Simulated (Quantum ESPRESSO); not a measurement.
# Match the bands to the compounds

BN and AlN in one structure type (P6₃mc), both calculated in Quantum ESPRESSO with the PBE functional. They differ in one element alone, B and Al, which stand in one column of the periodic table. Each panel has its zero at its own valence-band top.

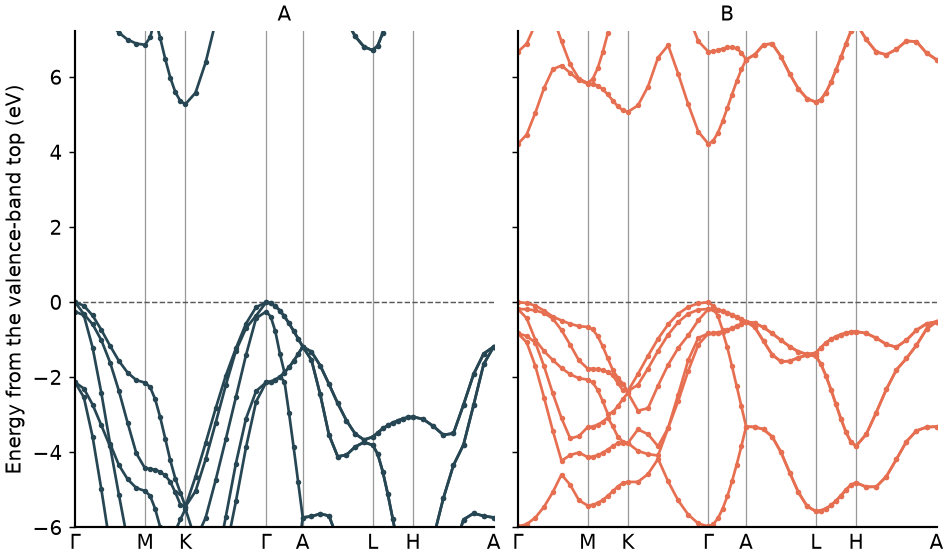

**Which panel shows which compound? The gap falls down the column in these runs.**

A is BN and B is AlN.

| compound | a (Å) | gap on the path (eV) | kind | valence top | conduction bottom |
| --- | --- | --- | --- | --- | --- |
| BN | 2.54 | 5.28 | indirect | Γ | K |
| AlN | 3.11 | 4.22 | direct | Γ | Γ |

BN is indirect and AlN is direct.

Measured cost of this study's runs, whether or not they are used above (Quantum ESPRESSO's pw.x, PBE, 4 atoms, cutoff 72 Ry), all on 4 MPI ranks of Arm Neoverse V1, shared host:

| run | formula | k-mesh | wall time |
| --- | --- | --- | --- |
| SCF | BN | 9×9×6 | 6.6 s |
| bands at fixed density | BN | – | 2.8 s |
| SCF | AlN | 6×6×4 | 5.9 s |
| bands at fixed density | AlN | – | 4.7 s |

Each time is that of one step. Some steps read the files of earlier runs, which need not all be listed here.

[This study's Quantum ESPRESSO runs used version 7.5.]
